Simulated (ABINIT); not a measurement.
BAs (F-43m), treated twice.

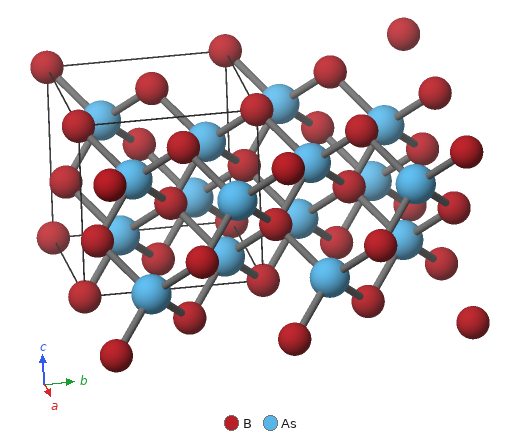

The structure (boron red, arsenic blue). Bonds to atoms that aren't drawn are left out. 2×2×1 conventional cells are drawn. Some periodic images of atoms are drawn too.

It takes space group F-43m (No. 216, cubic). The conventional cell has a = 4.777 Å, b = 4.777 Å, c = 4.777 Å, α = 90.00°, β = 90.00°, γ = 90.00°. Nearest to B lie 4 As at 2.07 Å. Nearest to As lie 4 B at 2.07 Å. Farther neighbours are not listed.

```xyz
2
Lattice="0.0000 2.3885 2.3885 2.3885 0.0000 2.3885 2.3885 2.3885 0.0000" Properties=species:S:1:pos:R:3 pbc="T T T"
B     0.0000    0.0000    0.0000
As    1.1942    1.1942    1.1942
```

The cell and positions come from the Crystallography Open Database and are kept as given unless a step says otherwise.

The first (ABINIT, G0W0 on PBE, norm-conserving files, 6×6×6 mesh, 74 bands, screening to 125.2 eV, Godby-Needs plasmon pole) moved the gap on the mesh from 1.29 eV to 1.80 eV.

Question: What gap does the second give (ABINIT, G0W0 on PBE, norm-conserving files, 6×6×6 mesh, 354 bands, screening to 390.5 eV, Godby-Needs plasmon pole)?

1.95 eV, that is +0.15 eV from the first. More bands and a higher cutoff deepen the correlation part, unequally for the two edges.

A denser mesh or path gives a starting gap of 1.21 eV: the GW mesh misses a band edge, so its gaps are not the fundamental one.

The many-body steps are scalar-relativistic: spin-orbit coupling is not in them.

Wall times in the study that this comes from, which may hold more runs than are used here (ABINIT, PBE, BAs, 2 atoms, cutoff 44 Ha), all on 4 MPI ranks of Arm Neoverse V1, shared host:

| run | k-mesh | bands | screening cutoff | frequencies | wall time |
| --- | --- | --- | --- | --- | --- |
| SCF | 8×8×8 | – | – | – | 16 s |
| states at fixed density | 6×6×6 | 516 | – | – | 62 s |
| screening | 6×6×6 | 74 | 4.6 Ha | plasmon pole | 54 s |
| G0W0 self-energy | 6×6×6 | 74 | 4.6 Ha | plasmon pole | 8.4 s |
| screening | 6×6×6 | 354 | 14.3 Ha | plasmon pole | 27 min |
| G0W0 self-energy | 6×6×6 | 354 | 14.3 Ha | plasmon pole | 11 min |

Each time is that of one step. Some steps read the files of earlier runs, which need not all be listed here.

[Paths, hosts, dates, memory and timing lines, banners, echoed tables and standing remarks are left out of the program output.]

[Logs are printed without paths, hosts, clocks, repeated set-up lines and the standing remarks that a program may print on its own settings, such as how far it seeks lower states.]

[Runs of the session that timed out or met a known fault of the program may be left out.]

[Hosts, paths, dates, database ids (printed as entryN), source tags and the programs' standing remarks are cut or masked in the printed files.]

[G0W0 gaps are taken among the corrected bands and points alone; a level outside them can change the order at an edge.]

[Where the unnamed code stands beside ABINIT at settings called matched, ABINIT's density can come from a denser mesh and the files from another edition; pairs whose starting gaps differed by over 0.03 eV were left out, so agreement reads better than it is.]
